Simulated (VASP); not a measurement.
# How the atoms of SiO₂ vibrate

Quartz (SiO₂, space group P3₁21, No. 152). The arrows show how the atoms move in three of the vibrations at the zone centre; half a period later all arrows turn round. Modes computed with PBEsol in VASP, at the computed lattice constants.

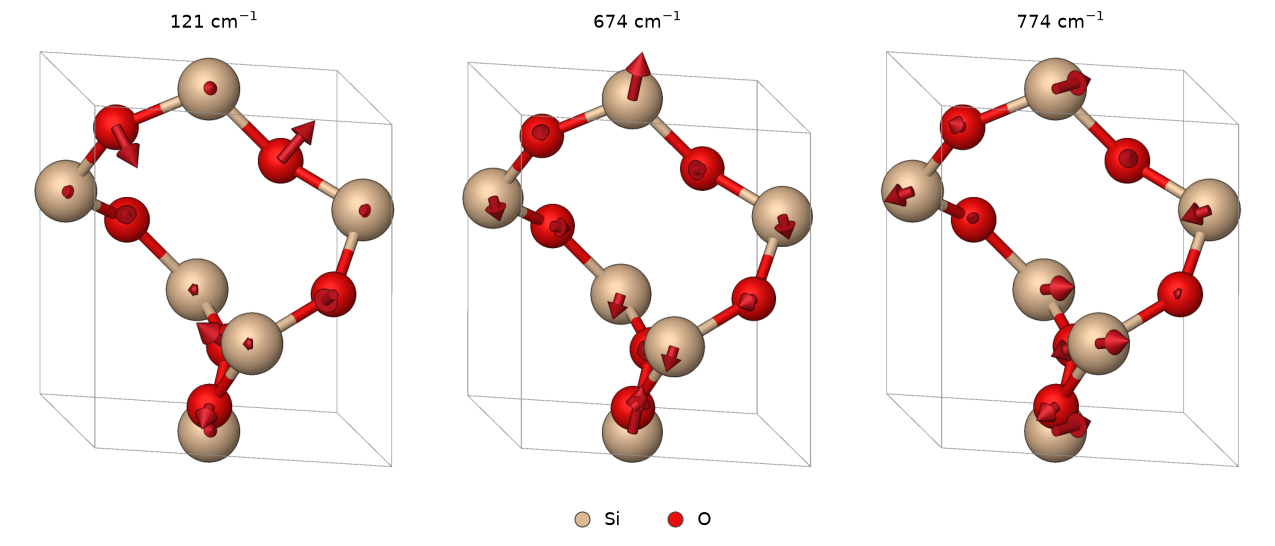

- The mode at 121 cm⁻¹ is twofold, so the motion can also point elsewhere; in it O has 95 % of the kinetic energy.
- The mode at 674 cm⁻¹ is twofold, so the motion can also point elsewhere; in it Si has 72 % of the kinetic energy.
- The mode at 774 cm⁻¹ is twofold, so the motion can also point elsewhere; in it Si has 80 % of the kinetic energy.

Cost of the run (VASP, finite displacements, PBEsol, SiO2, 9 atoms, k-mesh 6×6×4, cutoff 520 eV): 4.1 min of wall time on 16 MPI ranks of Intel Xeon Platinum 8488C (Sapphire Rapids), shared host.
